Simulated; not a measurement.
System: YRh.

Input file:

```
crystal:
  lattice:
    - [3.4339369814, 0.0, 0.0]
    - [0.0, 3.4339369814, 0.0]
    - [0.0, 0.0, 3.4339369814]
  atoms:
    - { symbol: "Y", position: [0.4471160942, 0.5, 0.4867790235] }
    - { symbol: Rh, position: [0.0456893776, 0.0, 0.0114223444] }
basis:
  ecutwfc: 420
kpoints:
  mp_grid: { grid: [14, 14, 14] }
hamiltonian:
  xc: pbe
scf:
  occupations: { method: gaussian, width: 0.15 }
output:
  forces: true
  stress: true
  eigenvalues: true
  write_density: true
  write_potential: true
  elf: true
  volumetric_format: npy
```

Launched as:

```sh
dft run input.yaml --threads 1 --pin off --max-ram 2048MiB --backend cpu --events-out ev --progress --plain --runs-dir out
```

Below, planes, directions and counts refer to the conventional cell (a = 3.43 Å, b = 3.43 Å, c = 3.43 Å, α = 90.00°, β = 90.00°, γ = 90.00°).

Space group Pm; not relaxed (largest force 1.2 eV/Å); computed pressure about 3 GPa in this cell; computed without spin polarisation.

The calculation used an electronic-structure code, DFT PBE, scalar-relativistic, plane waves, PAW.

**What can the converged valence pseudo-density and electron localisation function tell about the bonding?**

Y–Rh (2.74 Å): the density is about 0.31 e/Å³ at the midpoint; the ELF is about 0.20 at the midpoint (no shared electron pair shows on this line).
Y–Rh (2.84 Å): ρ at the midpoint is about 0.26 e/Å³; the ELF is about 0.20 at the midpoint: no localised pair shows between them.

**Metal or insulator at this level of theory?**

It is metallic or semimetallic at this level of theory: no gap opens.

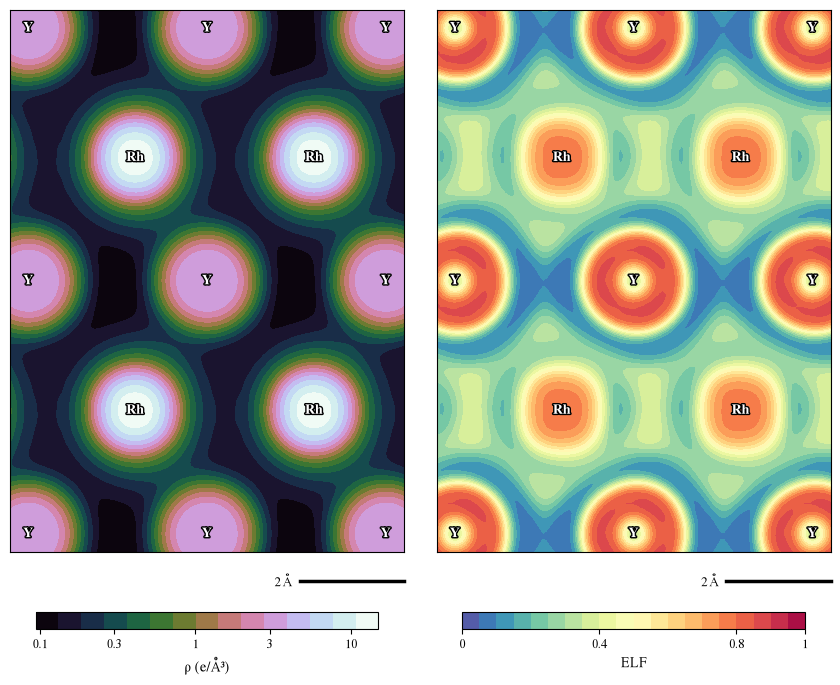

Computed valence pseudo-density and electron localisation function on the (011) plane of the conventional cell, in this order. 

The PBE single point behind this (2 atoms in its input) took 49 s of wall time on one thread of Arm Neoverse V2. The host was shared, so the time is rough. The program was a development build.
